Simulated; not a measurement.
**CH8BFGaGeNSe: a spread of methods and bases**

How do the results and run time of CH8BFGaGeNSe respond when the settings are drawn wide?

Computed with an electronic-structure code, Gaussian basis. Level: the settings change from run to run.

### 1 The relaxed structure

The geometry comes from an earlier relaxation with PBE0-D4 in a triple-zeta def2 set; it is a stationary point, not always the lowest conformer.

SMILES `[NH2][GeH2][B](CF)[GaH][SeH]`, 15 atoms, charge 0, spin multiplicity 1.

Atoms are counted from 1 here; the program's logs count them from 0.

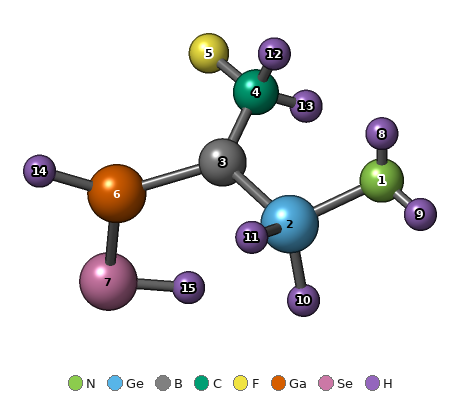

The geometry (nitrogen green, germanium blue, boron grey, carbon teal, fluorine yellow, gallium orange, selenium pink, hydrogen purple); atoms are numbered from 1 in the order of the file.

### 2 HSE06/def2-SVP

This run has D3(BJ) dispersion.

The input, in.yaml:

```yaml
crystal:
  periodic: [false, false, false]
  atoms:
    - {symbol: N, position_ang: [-2.617523, 0.656159, 0.323428]}
    - {symbol: Ge, position_ang: [-0.860873, 1.185494, 0.595235]}
    - {symbol: B, position_ang: [0.424605, -0.371442, 0.178472]}
    - {symbol: C, position_ang: [-0.198716, -1.701396, -0.299874]}
    - {symbol: F, position_ang: [0.714629, -2.714190, -0.600585]}
    - {symbol: Ga, position_ang: [2.486410, -0.198032, 0.237216]}
    - {symbol: Se, position_ang: [3.474922, 0.798241, -1.631802]}
    - {symbol: H, position_ang: [-2.961260, 0.013122, 1.024562]}
    - {symbol: H, position_ang: [-3.265086, 1.432134, 0.279573]}
    - {symbol: H, position_ang: [-0.621633, 2.342093, -0.395443]}
    - {symbol: H, position_ang: [-0.597681, 1.743124, 2.019766]}
    - {symbol: H, position_ang: [-0.893132, -2.093736, 0.459207]}
    - {symbol: H, position_ang: [-0.820611, -1.527174, -1.190999]}
    - {symbol: H, position_ang: [3.533841, -0.571978, 1.335581]}
    - {symbol: H, position_ang: [2.202100, 1.007581, -2.334338]}
basis:
  gaussian: {orbitals: def2-SVP}
hamiltonian: {xc: {name: HSE06}, dispersion: d3bj}
```

Run with:

```
$ dft run in.yaml --threads 4 --pin off --events-out ev --progress --plain --max-ram 66560MiB --backend cpu
```

The log of the run:

```text
Functional definition: HSE06
  name "HSE06"
  cite "Heyd, Scuseria & Ernzerhof, J. Chem. Phys. 118, 8207 (2003) doi:10.1063/1.1564060"
  cite "Krukau, Vydrov, Izmaylov & Scuseria, J. Chem. Phys. 125, 224106 (2006) doi:10.1063/1.2404663"
  cite "Heyd & Scuseria, J. Chem. Phys. 120, 7274 (2004) doi:10.1063/1.1668634"
  cite "Ernzerhof & Perdew, J. Chem. Phys. 109, 3313 (1998) doi:10.1063/1.476928"
  cite "Perdew, Burke & Ernzerhof, Phys. Rev. Lett. 77, 3865 (1996) doi:10.1103/PhysRevLett.77.3865"
  parent pbe
  parameter a = 0.25
  parameter omega = 0.11/bohr
  # The whole range is PBE's own exchange, as in plane waves. The composition of these papers is wPBEh.
  exchange = pbe_x - a*pbe_x_sr(omega) + a*exact_x_sr(omega)
  correlation = pbe_c
1920 factors; integrals over basis functions are off by at most 1.4e-3 eV
138 factors; integrals over basis functions are off by at most 3.3e-7 eV
mean field evaluation 1: about -180233.9804 eV, gradient 6.3e1 eV
mean field evaluation 2: about -180196.9532 eV, gradient 1.2e2 eV
mean field evaluation 4: about -180241.7039 eV, gradient 7.5e0 eV
mean field evaluation 8: about -180241.9733 eV, gradient 1.6e0 eV
mean field evaluation 16: about -180241.9790 eV, gradient 7.0e-4 eV
mean field -180241.97903956 eV, -6623.7705573025 hartree, gradient 1.8e-5 eV, S^2 0.000000; 0 other end points of the search recorded, 0 dependent functions left out
reference -180241.97908874 eV, -6623.7705591099 hartree; 66, 66 occupied and 126, 126 virtual orbitals, 1920 factors
Total energy: -180242.29297861 eV, -6623.7820943496 hartree
```

Wall time 38 s (4 threads of AMD EPYC 7R13, shared host); peak memory 0.84 GiB.

### 3 B2PLYP/aug-cc-pVTZ

in.yaml, as its differences from that of step 2:

```diff
@@ -19,3 +19,3 @@
 basis:
-  gaussian: {orbitals: def2-SVP}
-hamiltonian: {xc: {name: HSE06}, dispersion: d3bj}
+  gaussian: {orbitals: aug-cc-pVTZ}
+hamiltonian: {xc: {name: B2PLYP}}
```

Run with:

```
$ dft run in.yaml --threads 4 --pin off --events-out ev --progress --plain --max-ram 66560MiB --backend cuda --devices 0, --max-vram 37GiB
```

The log of the run:

```text
Functional definition: B2PLYP
  name "B2PLYP"
  cite "Grimme, J. Chem. Phys. 124, 034108 (2006) doi:10.1063/1.2148954"
  cite "Becke, Phys. Rev. A 38, 3098 (1988) doi:10.1103/PhysRevA.38.3098"
  cite "Lee, Yang & Parr, Phys. Rev. B 37, 785 (1988) doi:10.1103/PhysRevB.37.785"
  parameter a = 0.53
  parameter c = 0.27
  exchange = (1 - a)*b88_x + a*exact_x
  correlation = (1 - c)*lyp_c + c*(mp2_os + mp2_ss)
3199 factors; integrals over basis functions are off by at most 9.4e-4 eV
mean field evaluation 1: about -180246.8003 eV, gradient 6.2e1 eV
mean field evaluation 2: about -180246.8985 eV, gradient 6.2e1 eV
mean field evaluation 4: about -180254.5509 eV, gradient 7.1e0 eV
mean field evaluation 8: about -180254.6741 eV, gradient 3.9e-1 eV
mean field evaluation 16: about -180254.6746 eV, gradient 5.2e-4 eV
mean field -180254.67461019 eV, -6624.2371109177 hartree, gradient 8.0e-6 eV, S^2 0.000000; 0 other end points of the search recorded, 0 dependent functions left out
31 core orbitals not correlated: weight in the atoms' cores, before any rotation towards them, 1.000 or more for the frozen orbitals, at most 0.000 for the correlated occupied ones
reference -180254.67487203 eV, -6624.2371205401 hartree; 35, 35 occupied and 479, 479 virtual orbitals, 3199 factors
second order -45.18090690 eV of doubles, -0.00000000 eV of singles
Total energy: -180266.87371689 eV, -6624.6854198201 hartree
```

Wall time 97 s (1 × H100 (card shared with other runs) with 4 threads of AMD EPYC 7R13, shared host); peak host memory 3.9 GiB.

### 4 B2GP-PLYP/pcseg-2

This run has charge +1, multiplicity 2, the search for lower states set to light.

in.yaml, as its differences from that of step 3:

```diff
@@ -19,3 +19,7 @@
 basis:
-  gaussian: {orbitals: aug-cc-pVTZ}
-hamiltonian: {xc: {name: B2PLYP}}
+  gaussian: {orbitals: pcseg-2}
+total_charge: 1
+magnetization: {spin_polarized: true, initial_magnetization: 1}
+hamiltonian: {xc: {name: B2GP-PLYP}}
+scf: {lower_state_search: light}
+output: {forces: true}
```

Same command.

The log of the run:

```text
Functional definition: B2GP-PLYP
  name "B2GP-PLYP"
  cite "Karton, Tarnopolsky, Lamère, Schatz & Martin, J. Phys. Chem. A 112, 12868 (2008) doi:10.1021/jp801805p"
  cite "Becke, Phys. Rev. A 38, 3098 (1988) doi:10.1103/PhysRevA.38.3098"
  cite "Lee, Yang & Parr, Phys. Rev. B 37, 785 (1988) doi:10.1103/PhysRevB.37.785"
  parameter a = 0.65
  parameter c = 0.36
  exchange = (1 - a)*b88_x + a*exact_x
  correlation = (1 - c)*lyp_c + c*(mp2_os + mp2_ss)
2229 factors; integrals over basis functions are off by at most 9.8e-4 eV
mean field evaluation 1: about -180216.5427 eV, gradient 5.3e1 eV
mean field evaluation 2: about -180216.7155 eV, gradient 5.3e1 eV
mean field evaluation 4: about -180227.4183 eV, gradient 1.7e1 eV
mean field evaluation 8: about -180229.0662 eV, gradient 7.3e-1 eV
mean field evaluation 16: about -180229.0737 eV, gradient 1.6e-2 eV
mean field evaluation 32: about -180229.0738 eV, gradient 4.8e-5 eV
mean field evaluation 64: about -180228.5057 eV, gradient 1.6e0 eV
mean field -180229.07376443 eV, -6623.2962971891 hartree, gradient 6.1e-6 eV, S^2 0.756583; 4 other end points of the search recorded, 0 dependent functions left out
31 core orbitals not correlated: weight in the atoms' cores, before any rotation towards them, 1.000 or more for the frozen orbitals, at most 0.000 for the correlated occupied ones
reference -180229.07394661 eV, -6623.2963038838 hartree; 35, 34 occupied and 295, 296 virtual orbitals, 2229 factors
second order -39.33770163 eV of doubles, -0.00000000 eV of singles
the calculation of the forces begins
Total energy: -180243.23551919 eV, -6623.8167320773 hartree
Atom 0 at    -2.617523     0.656159     0.323428 Å, force     0.345723    -0.072736     0.136095 eV/Å
Atom 1 at    -0.860873     1.185494     0.595235 Å, force    -0.638871     0.549944     0.331408 eV/Å
Atom 2 at     0.424605    -0.371442     0.178472 Å, force    -0.106150    -0.068092    -0.371264 eV/Å
Atom 3 at    -0.198716    -1.701396    -0.299874 Å, force    -0.278863    -0.102438     0.124261 eV/Å
Atom 4 at     0.714629    -2.714190    -0.600585 Å, force     0.183046     0.050314    -0.045127 eV/Å
Atom 5 at     2.486410    -0.198032     0.237216 Å, force    -0.955850    -1.225206     2.192945 eV/Å
Atom 6 at     3.474922     0.798241    -1.631802 Å, force     0.913588     0.748359    -1.615432 eV/Å
Atom 7 at    -2.961260     0.013122     1.024562 Å, force     0.006172     0.069041    -0.095635 eV/Å
Atom 8 at    -3.265086     1.432134     0.279573 Å, force     0.098159    -0.070630    -0.048713 eV/Å
Atom 9 at    -0.621633     2.342093    -0.395443 Å, force     0.090820    -0.178884     0.052962 eV/Å
Atom 10 at    -0.597681     1.743124     2.019766 Å, force     0.088714    -0.149380    -0.238782 eV/Å
Atom 11 at    -0.893132    -2.093736     0.459207 Å, force     0.127728     0.080799    -0.167161 eV/Å
Atom 12 at    -0.820611    -1.527174    -1.190999 Å, force     0.085432     0.021345     0.176101 eV/Å
Atom 13 at     3.533841    -0.571978     1.335581 Å, force     0.019646     0.243288    -0.381928 eV/Å
Atom 14 at     2.202100     1.007581    -2.334338 Å, force     0.020705     0.104277    -0.049731 eV/Å
Dipole moment:     0.737690     0.435956    -0.353464 e Å
```

Run time: 1.8 min. Hardware: 1 × H100 (card shared with other runs) with 4 threads of AMD EPYC 7R13, shared host; peak host memory 2.9 GiB.

Largest force 2.688 eV/Å, ⟨S²⟩ 0.757.

### 5 wB97X/def2-TZVPP

in.yaml, as its differences from that of step 4:

```diff
@@ -19,7 +19,4 @@
 basis:
-  gaussian: {orbitals: pcseg-2}
-total_charge: 1
-magnetization: {spin_polarized: true, initial_magnetization: 1}
-hamiltonian: {xc: {name: B2GP-PLYP}}
-scf: {lower_state_search: light}
+  gaussian: {orbitals: def2-TZVPP}
+hamiltonian: {xc: {name: wB97X}}
 output: {forces: true}
```

The command is unchanged.

The log of the run:

```text
Functional definition: wB97X
  name "wB97X"
  cite "Chai & Head-Gordon, J. Chem. Phys. 128, 084106 (2008) doi:10.1063/1.2834918"
  cite "Becke, J. Chem. Phys. 107, 8554 (1997) doi:10.1063/1.475007"
  parameter omega = 0.3/bohr
  parameter cx = 0.157706
  parameter cx1 = 0.726479
  parameter cx2 = 1.04760
  parameter cx3 = -5.70635
  parameter cx4 = 13.2794
  parameter css1 = -4.33879
  parameter css2 = 18.2308
  parameter css3 = -31.7430
  parameter css4 = 17.2901
  parameter cos1 = 2.37031
  parameter cos2 = -11.3995
  parameter cos3 = 6.58405
  parameter cos4 = -3.78132
  # The coefficients of nought are those of the uniform gas.
  exchange = spin_sum(e_x_unif_sr(omega)*poly(b97_u_x, 1 - cx, cx1, cx2, cx3, cx4)) + cx*exact_x_sr(omega)
      + exact_x_lr(omega)
  correlation = spin_sum(e_c_pw_same_spin*poly(b97_u_same, 1, css1, css2, css3, css4))
      + integral(e_c_pw_opposite_spin*poly(b97_u_opposite, 1, cos1, cos2, cos3, cos4))
2333 factors; their error is unknown
507 factors; integrals over basis functions are off by at most 5.6e-6 eV
mean field evaluation 1: about -180294.1125 eV, gradient 6.2e1 eV
mean field evaluation 2: about -180294.4427 eV, gradient 6.5e1 eV
mean field evaluation 4: about -180301.0776 eV, gradient 2.3e0 eV
mean field evaluation 8: about -180301.0878 eV, gradient 6.9e-2 eV
mean field evaluation 16: about -180301.6130 eV, gradient 1.0e-3 eV
mean field -180301.61299508 eV, -6625.9620647464 hartree, gradient 6.4e-5 eV, S^2 0.000000; 0 other end points of the search recorded, 0 dependent functions left out
the calculation of the forces begins
reference -180301.61295079 eV, -6625.9620631188 hartree; 66, 66 occupied and 314, 314 virtual orbitals, 2333 factors
Total energy: -180301.61295079 eV, -6625.9620631188 hartree
Atom 0 at    -2.617523     0.656159     0.323428 Å, force    -0.026375     0.050897     0.132878 eV/Å
Atom 1 at    -0.860873     1.185494     0.595235 Å, force    -0.010218     0.132272    -0.002268 eV/Å
Atom 2 at     0.424605    -0.371442     0.178472 Å, force     0.070201     0.075428     0.061126 eV/Å
Atom 3 at    -0.198716    -1.701396    -0.299874 Å, force    -0.347356     0.006524    -0.011064 eV/Å
Atom 4 at     0.714629    -2.714190    -0.600585 Å, force     0.142124    -0.122125    -0.033986 eV/Å
Atom 5 at     2.486410    -0.198032     0.237216 Å, force     0.208686     0.031786    -0.041811 eV/Å
Atom 6 at     3.474922     0.798241    -1.631802 Å, force    -0.150410    -0.031117     0.034018 eV/Å
Atom 7 at    -2.961260     0.013122     1.024562 Å, force    -0.003518     0.043152    -0.077821 eV/Å
Atom 8 at    -3.265086     1.432134     0.279573 Å, force     0.035860    -0.091953    -0.013232 eV/Å
Atom 9 at    -0.621633     2.342093    -0.395443 Å, force    -0.007466    -0.048732     0.040391 eV/Å
Atom 10 at    -0.597681     1.743124     2.019766 Å, force    -0.035373    -0.041323    -0.070752 eV/Å
Atom 11 at    -0.893132    -2.093736     0.459207 Å, force     0.055869     0.013193    -0.051124 eV/Å
Atom 12 at    -0.820611    -1.527174    -1.190999 Å, force     0.052984    -0.020650     0.052972 eV/Å
Atom 13 at     3.533841    -0.571978     1.335581 Å, force    -0.091629     0.012581    -0.061441 eV/Å
Atom 14 at     2.202100     1.007581    -2.334338 Å, force     0.106621    -0.009932     0.042112 eV/Å
Dipole moment:    -0.649658     0.124111     0.371112 e Å
```

Wall time 45 s (1 × H100 (card shared with other runs) with 4 threads of AMD EPYC 7R13, shared host); peak host memory 1.2 GiB.

Largest force 0.348 eV/Å, dipole 3.64 D.

### 6 r2SCAN0/def2-TZVPD

Options: unrestricted orbitals, density fitting with cc-pVTZ-jkfit, a grid of angular degree 23.

in.yaml, as its differences from that of step 5:

```diff
@@ -19,4 +19,4 @@
 basis:
-  gaussian: {orbitals: def2-TZVPP}
-hamiltonian: {xc: {name: wB97X}}
-output: {forces: true}
+  gaussian: {orbitals: def2-TZVPD, fitting: {mean_field: cc-pVTZ-jkfit}, final_grid: {core_spheres: 8, valence_spheres: 7, degree: 23}}
+magnetization: {spin_polarized: true, initial_magnetization: 0}
+hamiltonian: {xc: {name: r2SCAN0}}
```

Launched as before.

The log of the run:

```text
Functional definition: r2SCAN0
  name "r2SCAN0"
  cite "Bursch, Neugebauer, Ehlert & Grimme, J. Chem. Phys. 156, 134105 (2022) doi:10.1063/5.0086040"
  cite "Furness, Kaplan, Ning, Perdew & Sun, J. Phys. Chem. Lett. 11, 8208 (2020) doi:10.1021/acs.jpclett.0c02405"
  cite "Furness, Kaplan, Ning, Perdew & Sun, J. Phys. Chem. Lett. 11, 9248 (2020) doi:10.1021/acs.jpclett.0c03077"
  parent r2scan
  parameter a = 0.25
  parameter k0 = 0.174
  parameter k1 = 0.065
  parameter a1 = 4.9479
  exchange = (1 - a)*r2scan_x(k0 = k0, k1 = k1, a1 = a1) + a*exact_x
  correlation = r2scan_c
1177 factors; integrals over basis functions are off by at most 8.3e-1 eV
mean field evaluation 1: about -180285.0668 eV, gradient 4.8e1 eV
mean field evaluation 2: about -180276.0552 eV, gradient 6.4e1 eV
mean field evaluation 4: about -180293.4782 eV, gradient 3.1e0 eV
mean field evaluation 8: about -180293.5172 eV, gradient 5.0e-2 eV
mean field evaluation 16: about -180293.5172 eV, gradient 5.1e-5 eV
mean field -180293.51723937 eV, -6625.6645512114 hartree, gradient 5.1e-5 eV, S^2 0.000000; 0 other end points of the search recorded, 0 dependent functions left out
reference -180293.51726600 eV, -6625.6645521904 hartree; 66, 66 occupied and 322, 322 virtual orbitals, 1177 factors
Total energy: -180293.51726600 eV, -6625.6645521904 hartree
```

It took 51 s on 1 × H100 (card shared with other runs) with 4 threads of AMD EPYC 7R13, shared host; peak host memory 0.86 GiB.

⟨S²⟩ 0.000.

### 7 wB97X-V/ANO-RCC-VTZP

This run has unrestricted orbitals, atoms shaken by 0.03 Å, a point charge of 1.00 e beside it.

The input, in.yaml:

```yaml
crystal:
  periodic: [false, false, false]
  atoms:
    - {symbol: N, position_ang: [-2.584037, 0.685206, 0.320614]}
    - {symbol: Ge, position_ang: [-0.864543, 1.187582, 0.667840]}
    - {symbol: B, position_ang: [0.385386, -0.348576, 0.187642]}
    - {symbol: C, position_ang: [-0.141036, -1.717475, -0.278306]}
    - {symbol: F, position_ang: [0.724530, -2.713842, -0.598507]}
    - {symbol: Ga, position_ang: [2.458160, -0.151779, 0.244664]}
    - {symbol: Se, position_ang: [3.495471, 0.743766, -1.594373]}
    - {symbol: H, position_ang: [-2.927442, 0.041319, 1.013422]}
    - {symbol: H, position_ang: [-3.307412, 1.434562, 0.322585]}
    - {symbol: H, position_ang: [-0.684578, 2.307480, -0.419207]}
    - {symbol: H, position_ang: [-0.599617, 1.764115, 1.977884]}
    - {symbol: H, position_ang: [-0.882031, -2.117685, 0.483643]}
    - {symbol: H, position_ang: [-0.824356, -1.543747, -1.172895]}
    - {symbol: H, position_ang: [3.497468, -0.512951, 1.317913]}
    - {symbol: H, position_ang: [2.222069, 1.011804, -2.305703]}
basis:
  gaussian: {orbitals: ANO-RCC-VTZP, point_charges: [{charge: 1.00, position_ang: [6.639, -0.881, 0.745]}]}
magnetization: {spin_polarized: true, initial_magnetization: 0}
hamiltonian: {xc: {name: wB97X-V}}
```

Launched as before.

The log of the run:

```text
Functional definition: wB97X-V
  name "wB97X-V"
  cite "Mardirossian & Head-Gordon, Phys. Chem. Chem. Phys. 16, 9904 (2014) doi:10.1039/C3CP54374A"
  cite "Becke, J. Chem. Phys. 107, 8554 (1997) doi:10.1063/1.475007"
  cite "Vydrov & Van Voorhis, J. Chem. Phys. 133, 244103 (2010) doi:10.1063/1.3521275"
  parameter omega = 0.3/bohr
  parameter cx = 0.167
  parameter cx1 = 0.603
  parameter cx2 = 1.194
  parameter css0 = 0.556
  parameter css1 = -0.257
  parameter cos0 = 1.219
  parameter cos1 = -1.850
  parameter b = 6.0
  parameter c = 0.01
  exchange = spin_sum(e_x_unif_sr(omega)*poly(b97_u_x, 1 - cx, cx1, cx2)) + cx*exact_x_sr(omega) + exact_x_lr(omega)
  correlation = spin_sum(e_c_pw_same_spin*poly(b97_u_same, css0, css1))
      + integral(e_c_pw_opposite_spin*poly(b97_u_opposite, cos0, cos1)) + vv10(b, c)
2816 factors; their error is unknown
647 factors; integrals over basis functions are off by at most 1.9e-5 eV
mean field evaluation 1: about -182163.2445 eV, gradient 4.2e1 eV
mean field evaluation 2: about -182163.5227 eV, gradient 4.5e1 eV
mean field evaluation 4: about -182169.6639 eV, gradient 2.6e0 eV
mean field evaluation 8: about -182169.6861 eV, gradient 8.9e-2 eV
mean field evaluation 16: about -182170.1246 eV, gradient 2.1e-4 eV
mean field -182170.12459645 eV, -6694.6285995742 hartree, gradient 3.3e-5 eV, S^2 0.000000; 0 other end points of the search recorded, 0 dependent functions left out
reference -182170.12459174 eV, -6694.6285994012 hartree; 66, 66 occupied and 295, 295 virtual orbitals, 2816 factors
Total energy: -182170.12459174 eV, -6694.6285994012 hartree
Relativity: scalar
```

Run time: 69 s. Hardware: 1 × H100 (card shared with other runs) with 4 threads of AMD EPYC 7R13, shared host; peak host memory 1.4 GiB.

⟨S²⟩ 0.000.

(Continued in part 2 of 2.)
